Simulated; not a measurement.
# V_O in CaO (Fm-3m), charge +2

How does the lattice of CaO (Fm-3m) respond to V_O at charge +2, and which states lie at the filling edge? The model is a cell of 54 host atoms with 1 O taken out.

Method: plane-wave PAW DFT, r2SCAN; relaxation and single points of a defect supercell at fixed charge in a uniform background.

### 1. Set-up

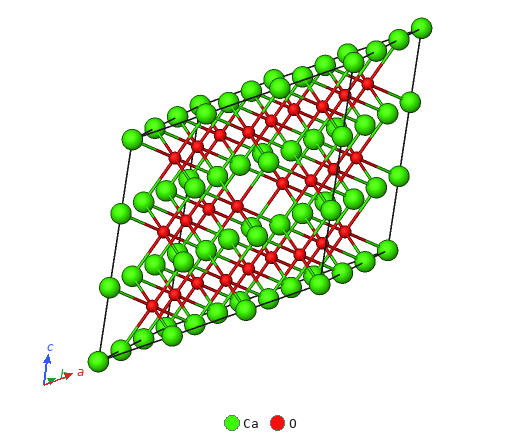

Start, viewed slightly off an axis; calcium green, oxygen red. Bonds to atoms that aren't drawn are left out. Some periodic images of atoms are drawn too.

The cell holds 53 atoms: 27 Ca and 26 O. Its edges and angles: a = 9.867 Å, b = 9.867 Å, c = 9.867 Å, α = 60.0°, β = 60.0°, γ = 60.0°. It derives from CaO (space group Fm-3m). Nearest the centre at fractional (0.500, 0.500, 0.500): Ca46 at 2.33 Å, Ca50 at 2.33 Å, Ca34 at 2.33 Å, Ca28 at 2.33 Å, Ca44 at 2.33 Å, Ca32 at 2.33 Å, O31 at 3.29 Å, O22 at 3.29 Å. The cell carries charge +2.

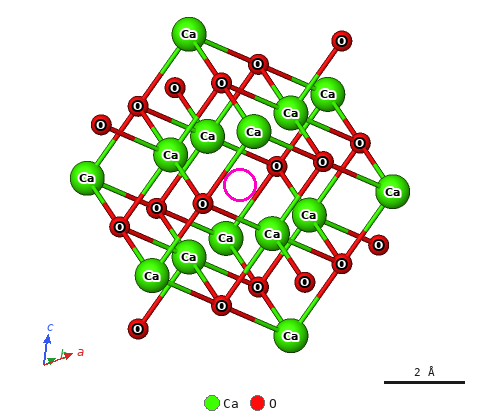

The atoms within 5 Å of the centre. A ring marks the centre wherever it is empty.

Coordinates:

```xyz
53
Lattice="0.0000 6.9773 6.9773 6.9773 0.0000 6.9773 6.9773 6.9773 0.0000" Properties=species:S:1:pos:R:3 pbc="T T T"
Ca    0.0000    0.0000    0.0000
O     2.3258    2.3258    2.3258
Ca    2.3258    2.3258    0.0000
O     4.6515    4.6515    2.3258
Ca    4.6515    4.6515    0.0000
O     6.9773    6.9773    2.3258
Ca    2.3258    0.0000    2.3258
O     4.6515    2.3258    4.6515
Ca    4.6515    2.3258    2.3258
O     6.9773    4.6515    4.6515
Ca    6.9773    4.6515    2.3258
O     9.3030    6.9773    4.6515
Ca    4.6515    0.0000    4.6515
O     6.9773    2.3258    6.9773
Ca    6.9773    2.3258    4.6515
O     9.3030    4.6515    6.9773
Ca    9.3030    4.6515    4.6515
O    11.6288    6.9773    6.9773
Ca    0.0000    2.3258    2.3258
O     2.3258    4.6515    4.6515
Ca    2.3258    4.6515    2.3258
O     4.6515    6.9773    4.6515
Ca    4.6515    6.9773    2.3258
O     6.9773    9.3030    4.6515
Ca    2.3258    2.3258    4.6515
O     4.6515    4.6515    6.9773
Ca    4.6515    4.6515    4.6515
Ca    6.9773    6.9773    4.6515
O     9.3030    9.3030    6.9773
Ca    4.6515    2.3258    6.9773
O     6.9773    4.6515    9.3030
Ca    6.9773    4.6515    6.9773
O     9.3030    6.9773    9.3030
Ca    9.3030    6.9773    6.9773
O    11.6288    9.3030    9.3030
Ca    0.0000    4.6515    4.6515
O     2.3258    6.9773    6.9773
Ca    2.3258    6.9773    4.6515
O     4.6515    9.3030    6.9773
Ca    4.6515    9.3030    4.6515
O     6.9773   11.6288    6.9773
Ca    2.3258    4.6515    6.9773
O     4.6515    6.9773    9.3030
Ca    4.6515    6.9773    6.9773
O     6.9773    9.3030    9.3030
Ca    6.9773    9.3030    6.9773
O     9.3030   11.6288    9.3030
Ca    4.6515    4.6515    9.3030
O     6.9773    6.9773   11.6288
Ca    6.9773    6.9773    9.3030
O     9.3030    9.3030   11.6288
Ca    9.3030    9.3030    9.3030
O    11.6288   11.6288   11.6288
```

The host's dielectric constants go in as inputs: 3.85 for the electrons alone, 16.67 with the ions, computed on the host (DFPT, PBEsol, on the r2SCAN cell), and a cell off the functional's own equilibrium shifts the ionic part.

The relaxed host is scaled by −3.0 % along all axes; the dielectric constants are those of the unstrained host.

The cell's shortest repeat is 9.9 Å.

### 2. Relaxation, r2SCAN

Each atom starts 0.05 Å or so off its site in a random direction: a symmetric start keeps its symmetry, and would miss off-centre moves and Jahn–Teller distortions. Forces are taken at one point at (¼, ¼, ¼). The cell holds 2 electrons fewer than the neutral one, with a uniform background that keeps it neutral on the whole.

Contents of qp2.relax/input.yaml:

```yaml
crystal:
  lattice:
    - [0.0, 2.32576162, 2.32576162]
    - [2.32576162, 0.0, 2.32576162]
    - [2.32576162, 2.32576162, 0.0]
  atoms:
    - { symbol: Ca, position: [0.0, 0.0, 0.0] }
    - { symbol: O, position: [0.5, 0.5, 0.5] }
  supercell: [3, 3, 3]
  defects: [{ vacancy: 27 }]
total_charge: 2
basis:
  ecutwfc: 500
  xc_grid: 2
hamiltonian:
  xc: r2scan
  pseudopotentials: { kind: paw, paw: { folder: soft_1 } }
kpoints:
  mp_grid: { grid: [1, 1, 1], shift: [0.25, 0.25, 0.25] }
scf:
  occupations: { method: fixed }
  max_iter: 80
output:
  forces: true
  charged_corrections: { epsilon: 3.85, static_epsilon: 16.67 }
relax:
  f_tol: 0.02
  max_steps: 80
  random_displacement: { amplitude: 0.05, seed: 620 }
checkpoint:
  write: "../qp2.relax.run"
  compress: false
  write_wavefunctions: true
  write_every: 100000
```

The run is started by

```bash
$ dft run input.yaml --threads 4 --pin off --max-ram 15073MiB --backend cpu --events-out ev --progress --plain --runs-dir out
```

Numbers of over 12 decimals in the logs are rounded to 6 here.

The program printed:

```text
[... repeated set-up lines and file paths are left out, and long positions are rounded to six places ...]
Engine: dft, aarch64-unknown-linux-gnu
Pseudopotentials: kind: paw
Pseudopotential: Ca, paw, valence charge 10, recommended cutoff 500 eV (meta_gga), soft_1/Ca.paw
Pseudopotential: O, paw, valence charge 6, recommended cutoff 500 eV (meta_gga), soft_1/O.paw
Functional definition: r2SCAN
  parameter k0 = 0.174
  parameter k1 = 0.065
  parameter a1 = 4.9479
  exchange = r2scan_x(k0 = k0, k1 = k1, a1 = a1)
  correlation = r2scan_c
Crystal: 53 atoms, lattice volume = 679.343 Å³
Basis set: ecut = 500 eV, 17153 PW (Γ), exchange–correlation on 144×144×144 points (8 copies of the dense FFT grid, shifted against one another)
Bands: 265, of which v1, the nominal top of the filled ones, is band 212 counted from 1 (211 counted from 0)
Symmetry: 1 space group operations
k-points: 1
Non-local potential: Ca, projectors of the file, l = 0: 3, l = 1: 2, l = 2: 2
Non-local potential: O, projectors of the file, l = 0: 2, l = 1: 2, l = 2: 1
PAW form: soft (Blöchl's): semilocal exchange-correlation on the pseudo side does not see the compensation charge
PAW frozen core: Ca, regenerated for the run's functional (the file was generated under x = pbe(κ = 0.804, μ = 0.219515), c = pbe(β = 0.066725))
PAW frozen core: O, regenerated for the run's functional (the file was generated under x = pbe(κ = 0.804, μ = 0.219515), c = pbe(β = 0.066725))
PAW one-centre angular grid: Ca, 302 points (default); XC on 160 Gauss nodes
PAW one-centre angular grid: O, 302 points (default); XC on 160 Gauss nodes
Initial density: superposition of atomic densities (chi_scale 0.1, normalization cell, long waves kept (reshape's long-wave potential 0.31 eV rms))
Initial wavefunctions: pseudopotential atomic-orbital guess
Functional: x = r2scan, c = r2scan; τ floored in thin density (d = 2e-4 eV/Å³)
SCF iter   1: F=—  HF=-64087.844231 eV  |F-HF|=—  |Δ(HF+E_count)|=         —  Δρ=8.29e-2  dr2=4.23e1  dr2_τ=1.42e0  ethr=3.10e-3  ⟨swp⟩=5.0  Hψ=835  notcnv=0  defer=52
preconditioner: auto → Resta (q_TF=auto, 2.522 Å⁻¹)  ε∞=3.1  [insulator: Δε(μ)=0.880 eV  Ē_g=18.751 eV  n_scr=168 (ndim 8)  ℏωp=27.4 eV  f_vac=0.000  ε∞_Penn≈3.1]
SCF iter   2: F=—  HF=-64083.731019 eV  |F-HF|=—  |Δ(HF+E_count)|=    4.11e0  Δρ=3.64e-2  dr2=1.08e1  dr2_τ=1.14e0  ethr=3.10e-3  ⟨swp⟩=7.0  Hψ=514  notcnv=0  defer=51
SCF iter   3: F=—  HF=-64083.460100 eV  |F-HF|=—  |Δ(HF+E_count)|=   2.71e-1  Δρ=1.85e-2  dr2=2.25e0  dr2_τ=2.24e-1  ethr=2.56e-3  ⟨swp⟩=5.0  Hψ=358  notcnv=0  defer=50
SCF iter   4: F=—  HF=-64084.199545 eV  |F-HF|=—  |Δ(HF+E_count)|=   7.39e-1  Δρ=5.15e-3  dr2=1.26e-1  dr2_τ=1.22e-2  ethr=5.30e-4  ⟨swp⟩=5.0  Hψ=436  notcnv=0  defer=52
SCF iter   5: F=—  HF=-64084.249074 eV  |F-HF|=—  |Δ(HF+E_count)|=   4.95e-2  Δρ=2.95e-3  dr2=4.86e-2  dr2_τ=5.94e-3  ethr=2.96e-5  ⟨swp⟩=5.0  Hψ=477  notcnv=0  defer=51
SCF iter   6: F=—  HF=-64084.239906 eV  |F-HF|=—  |Δ(HF+E_count)|=   9.17e-3  Δρ=6.09e-4  dr2=2.29e-3  dr2_τ=2.36e-4  ethr=1.15e-5  ⟨swp⟩=2.0  Hψ=322  notcnv=0  defer=51
SCF iter   7: F=—  HF=-64084.240389 eV  |F-HF|=—  |Δ(HF+E_count)|=   4.83e-4  Δρ=2.18e-4  dr2=3.51e-4  dr2_τ=2.97e-5  ethr=5.39e-7  ⟨swp⟩=5.0  Hψ=482  notcnv=0  defer=51
SCF iter   8: F=—  HF=-64084.240403 eV  |F-HF|=—  |Δ(HF+E_count)|=   1.37e-5  Δρ=1.31e-4  dr2=1.09e-4  dr2_τ=1.01e-5  ethr=8.29e-8  ⟨swp⟩=2.0  Hψ=403  notcnv=0  defer=51
SCF iter   9: F=-64084.240386 eV  HF=-64084.240387 eV  |F-HF|=6.02e-7  |Δ(HF+E_count)|=   1.60e-5  Δρ=3.08e-5  dr2=8.56e-6  dr2_τ=5.68e-7  ethr=2.36e-9  ⟨swp⟩=3.0  Hψ=845  notcnv=0
SCF 1 converged in 9 iterations: F = -64084.240386 eV  dr2 = 8.56e-6
  greatest PAW one-centre occupation: 0.995 electrons in one spin orbital (limit 2), on the Ca atom at site 8 (counted from 0), in its partial waves of l = 0
relax step   1: F+E_penalty+E_count = -64084.24038639 eV  Δ(F+E_penalty+E_count) = +0.000e0 eV  max|allowed force component| = 2.828e0 eV/Å  Δτ_max = 0.0000 Å  (9 SCF iters, dr2 threshold 1.00e-5 eV, accepted)
[... the SCF cycles and remarks between the steps are left out from here to the last step ...]
relax step   2: F+E_penalty+E_count = -64086.35984075 eV  Δ(F+E_penalty+E_count) = -2.119e0 eV  max|allowed force component| = 4.412e-1 eV/Å  Δτ_max = 0.1974 Å  (6 SCF iters, dr2 threshold 1.00e-4 eV, accepted)
relax step   3: F+E_penalty+E_count = -64086.54906283 eV  Δ(F+E_penalty+E_count) = -1.892e-1 eV  max|allowed force component| = 6.055e-2 eV/Å  Δτ_max = 0.0550 Å  (6 SCF iters, dr2 threshold 1.22e-5 eV, accepted)
SCF iter   1: F=—  HF=-64086.548997 eV  |F-HF|=—  |Δ(HF+E_count)|=         —  Δρ=4.81e-4  dr2=1.70e-3  dr2_τ=1.43e-2  ethr=2.91e-6  ⟨swp⟩=5.0  Hψ=629  notcnv=0  defer=50
SCF iter   2: F=—  HF=-64086.551804 eV  |F-HF|=—  |Δ(HF+E_count)|=   2.81e-3  Δρ=2.16e-4  dr2=3.05e-4  dr2_τ=3.96e-5  ethr=4.00e-7  ⟨swp⟩=2.0  Hψ=498  notcnv=0  defer=50
SCF iter   3: F=—  HF=-64086.551719 eV  |F-HF|=—  |Δ(HF+E_count)|=   8.51e-5  Δρ=9.75e-5  dr2=5.67e-5  dr2_τ=9.67e-6  ethr=7.19e-8  ⟨swp⟩=2.0  Hψ=401  notcnv=0  defer=49
SCF iter   4: F=—  HF=-64086.551048 eV  |F-HF|=—  |Δ(HF+E_count)|=   6.70e-4  Δρ=2.87e-5  dr2=3.67e-6  dr2_τ=5.80e-7  ethr=1.34e-8  ⟨swp⟩=2.0  Hψ=319  notcnv=0  defer=49
SCF iter   5: F=—  HF=-64086.551050 eV  |F-HF|=—  |Δ(HF+E_count)|=   1.80e-6  Δρ=5.58e-6  dr2=1.72e-7  dr2_τ=3.74e-8  ethr=8.65e-10  ⟨swp⟩=2.0  Hψ=428  notcnv=0  defer=49
SCF iter   6: F=-64086.551050 eV  HF=-64086.551050 eV  |F-HF|=2.59e-9  |Δ(HF+E_count)|=   5.53e-8  Δρ=2.70e-6  dr2=3.47e-8  dr2_τ=4.17e-9  ethr=2.36e-11  ⟨swp⟩=4.0  Hψ=735  notcnv=0
SCF 4 converged in 6 iterations: F = -64086.551050 eV  dr2 = 3.47e-8
relax step   4: F+E_penalty+E_count = -64086.55105028 eV  Δ(F+E_penalty+E_count) = -1.987e-3 eV  max|allowed force component| = 2.559e-3 eV/Å  Δτ_max = 0.0055 Å  (6 SCF iters, accepted)
NSCF: frozen V_eff on 1 k-points
the band table was solved once a step of the walk had ended and its energy, with any forces and stress, was formed, with the checks that follow a solve (1202 applications of the Hamiltonian). They found nothing against the state; [...]
iter 1 solved again at ethr=8.18e-12 eV; its pass at ethr=3.10e-3 eV (dr2=3.47e-8 eV) is discarded
SCF iter   1: F=—  HF=-64086.551050 eV  |F-HF|=—  |Δ(HF+E_count)|=         —  Δρ=2.70e-6  dr2=3.47e-8  dr2_τ=4.16e-9  ethr=8.18e-12  ⟨swp⟩=1.0  Hψ=736  notcnv=0
SCF iter   2: F=-64086.551050 eV  HF=-64086.551050 eV  |F-HF|=4.10e-9  |Δ(HF+E_count)|=   4.50e-9  Δρ=1.23e-6  dr2=7.30e-9  dr2_τ=1.30e-9  ethr=8.18e-12  ⟨swp⟩=3.0  Hψ=559  notcnv=0
SCF 5 converged in 2 iterations: F = -64086.551050 eV  dr2 = 7.30e-9
NSCF: frozen V_eff on 1 k-points
the band table was solved once a step of the walk had ended and its energy, with any forces and stress, was formed, with the checks that follow a solve (868 applications of the Hamiltonian). They found nothing against the state; [...]
SCF converged after 2 iterations
Free energy (F): -64086.551050 eV
Harris-Foulkes:  -64086.551050 eV  (|F-HF|=4.10e-9)
Internal energy: -64086.551050 eV  (E = F + TS)
E sigma→0 (E₀):  -64086.551050 eV
Fermi energy:    8.370309 eV
--- Per-component energies (eV) ---
  E_band       = -2563.251965
  E_kinetic    = 11420.728558
  E_local      = -23152.674480  (includes V_loc(G=0)·N_el)
  E_nonlocal   = 3772.426073
  E_hartree    = 7797.131014
  E_xc         = -5341.105982
  E_vxc        = -7600.950955  (∫ρ·V_xc dr)
  E_paw        = -27811.676463  (= ΣΔE_a)
  E_vpaw       = -3059.648787  (= ΣTr[D̂ρ^β])
  E_aug_tail   = 0.007316  (compensation charges beyond the density's cutoff)
  E_vtau       = 462.598146  (kinetic-family band-sum trace: ∫τ·v_τ [+ j·A + Jᵃ·Aᵃ] dr)
  E_ewald      = -30764.598648
  E_core_change = -6.788439  (= ΣΔE_core)
  E_smearing   = -0.000000  (= −TS)
  E_closure    = 0.000000  (closes the sum)
  E_deformation_potential = 42.045099  (in the stress; not in F)
  Σ components = -64086.551050   (vs F -64086.551050, Δ=0.00e0)
--- Forces (eV/Å), atoms counted from 1 ---
  atom   1  Ca    -0.00070397    -0.00031734     0.00115378
  atom   2  O      0.00080650     0.00010890     0.00009604
  [... 9 atoms left out ...]
  atom  12  O      0.00135602     0.00006155    -0.00032710
  [... 11 atoms left out ...]
  atom  24  O      0.00109656    -0.00041170    -0.00003771
  [... 3 atoms left out ...]
  atom  28  Ca    -0.00222526     0.00006844     0.00258760
  atom  29  O     -0.00018921    -0.00209338    -0.00026515
  [... 2 atoms left out ...]
  atom  32  Ca    -0.00223275     0.00178839    -0.00038369
  [... 1 atom left out ...]
  atom  34  Ca    -0.00205594    -0.00139757     0.00000604
  [... 9 atoms left out ...]
  atom  44  Ca     0.00148704    -0.00052221    -0.00009047
  atom  45  O     -0.00102060    -0.00001344     0.00017353
  atom  46  Ca    -0.00287619    -0.00169189    -0.00067679
  [... 3 atoms left out ...]
  atom  50  Ca    -0.00119735    -0.00075463    -0.00168611
  [... 3 atoms left out ...]
  max |Σ_I F_I| component: 1.65e-2 eV/Å
--- Charged-cell corrections in eV (Makov–Payne, q = +2.000 e, ε = 16.670) ---
  F (periodic)     = -64086.551050  (uncorrected; the corrections below are reported, never added to it)
  E_corr1          = +0.567618  (monopole, q²α_M/2εL)
  F Makov-Payne    = -64085.983432  (F + E_corr1; no measured alignment; for a localised charge, not one spread in a band: unchecked)
  no potential alignment in this run, which stands beside a crystal: run the host's input off dft write-host-input, and read the two finished runs by dft place-levels (neither reads a slab, a wire or a sheet, whose cell leaves a vacuum)
--- Band table (eV) ---
  k-point 0: bands = ["-30.4005", "-30.3702", "-30.3670", "-30.3668", [... 257 left out ...] "17.2839", "17.3251", "17.3251", "17.3955"]
--- Relaxed structure (4 steps of the walk, 4 accepted, 0 SCFs on fresh bases) ---
  F+E_penalty+E_count = -64086.55105028 eV   max|allowed force component| = 2.559e-3 eV/Å
  atoms:
    - { symbol: Ca, position: [0.000598, -0.000228, -0.000416] }
    - { symbol: O, position: [0.166797, 0.165976, 0.165761] }
    [... 9 atoms left out ...]
    - { symbol: O, position: [0.173094, 0.499775, 0.827090] }
    [... 11 atoms left out ...]
    - { symbol: O, position: [0.500608, 0.172249, 0.827087] }
    [... 3 atoms left out ...]
    - { symbol: Ca, position: [0.323086, 0.322302, 0.677134] }
    - { symbol: O, position: [0.500587, 0.499762, 0.827038] }
    [... 2 atoms left out ...]
    - { symbol: Ca, position: [0.323097, 0.677325, 0.322119] }
    [... 1 atom left out ...]
    - { symbol: Ca, position: [0.323059, 0.677265, 0.677083] }
    [... 9 atoms left out ...]
    - { symbol: Ca, position: [0.678123, 0.322293, 0.322102] }
    - { symbol: O, position: [0.828004, 0.499768, 0.499574] }
    - { symbol: Ca, position: [0.678059, 0.322264, 0.677086] }
    [... 3 atoms left out ...]
    - { symbol: Ca, position: [0.678064, 0.677275, 0.322063] }
    [... 3 atoms left out ...]
```

Elapsed: 57 s, on 4 threads of Arm Neoverse V2, shared host; peak memory 1.7 GiB; 3.6 min of CPU time.

The steps of the relaxation:

| step | energy less that of the first step (eV) | largest force component (eV/Å) |
| --- | --- | --- |
| 1 | 0.0000 | 2.8282 |
| 2 | -2.1195 | 0.4412 |
| 3 | -2.3087 | 0.0606 |
| 4 | -2.3107 | 0.0026 |

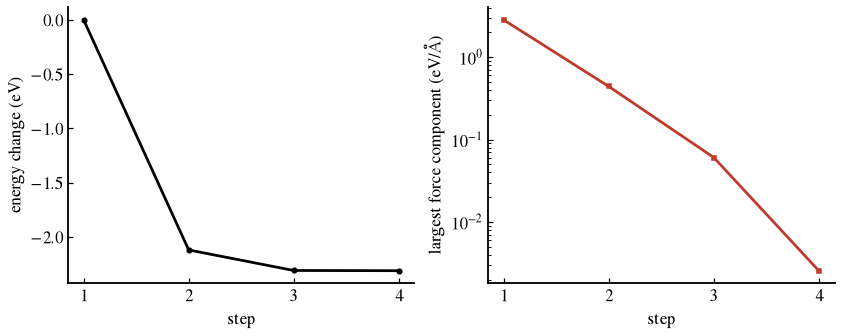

Energy and largest force along the relaxation.

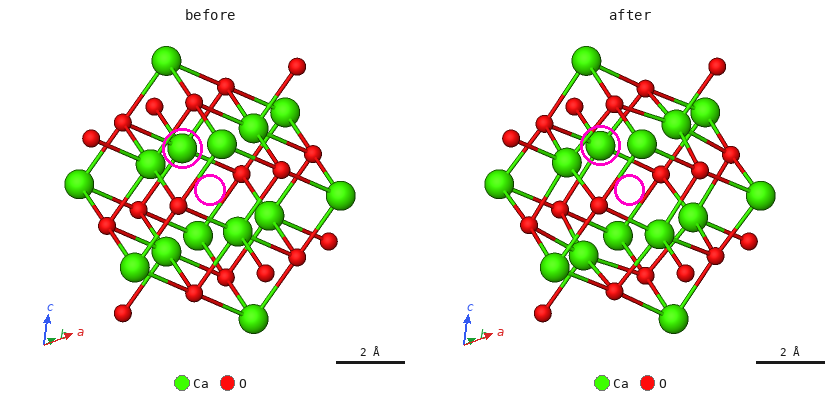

Before and after: the atoms that start within 5 Å of the centre. Ca34, which moves most, is ringed if it is among them. A ring with no atom in it marks the empty centre.

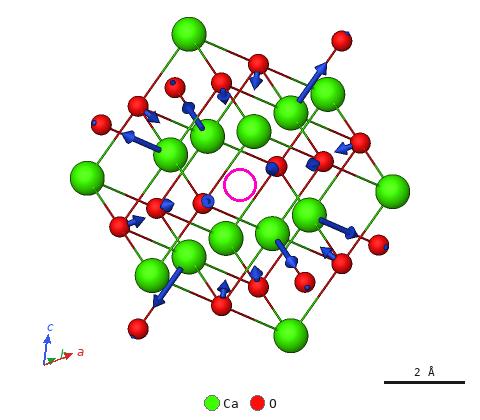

Displacements in the relaxation from the typed sites near the centre, exaggerated, the mean shift taken out; the longest in the cell stands for 0.15 Å. A ring marks the centre wherever it is empty.

The atoms that moved most (Å, from the sites as typed, ahead of the random displacement, the mean shift of all atoms taken out):

| atom | dx | dy | dz | length |
| --- | --- | --- | --- | --- |
| Ca34 | 0.151 | 0.000 | 0.000 | 0.151 |
| Ca28 | 0.001 | 0.000 | -0.151 | 0.151 |
| Ca46 | 0.000 | 0.151 | 0.000 | 0.151 |
| Ca50 | 0.000 | 0.000 | 0.151 | 0.151 |
| Ca44 | -0.151 | 0.000 | 0.000 | 0.151 |
| Ca32 | 0.001 | -0.151 | 0.000 | 0.151 |
| O22 | 0.041 | 0.000 | 0.042 | 0.059 |
| O45 | 0.000 | -0.041 | -0.041 | 0.059 |

The largest force component ends at 0.0026 eV/Å, within the tolerance of 0.02 eV/Å. The energy fell by 2.31 eV, counted from the randomly displaced start.

The atoms nearest to the centre after the run:

| atom | distance (Å) |
| --- | --- |
| Ca34 | 2.472 |
| Ca28 | 2.474 |
| Ca32 | 2.475 |
| Ca46 | 2.478 |
| Ca50 | 2.479 |
| Ca44 | 2.481 |
| O12 | 3.227 |
| O16 | 3.228 |
| O10 | 3.228 |
| O29 | 3.229 |
| O33 | 3.229 |
| O24 | 3.231 |
| O22 | 3.232 |
| O31 | 3.233 |
| O26 | 3.233 |
| O45 | 3.233 |

[end of part 1 of 2]

[Logs are printed without paths, hosts, clocks, repeated set-up lines and the standing remarks that a program may print on its own settings, such as how far it seeks lower states.]

[Hosts, paths, dates, database ids (printed as entryN), source tags and the programs' standing remarks are cut or masked in the printed files.]

[A defect's name tells the site on which it was built; relaxed atoms can leave that site.]

[For some hosts the program warned that the k-mesh of the response run may be too coarse for force constants and the static dielectric constant; such warnings are not shown here.]
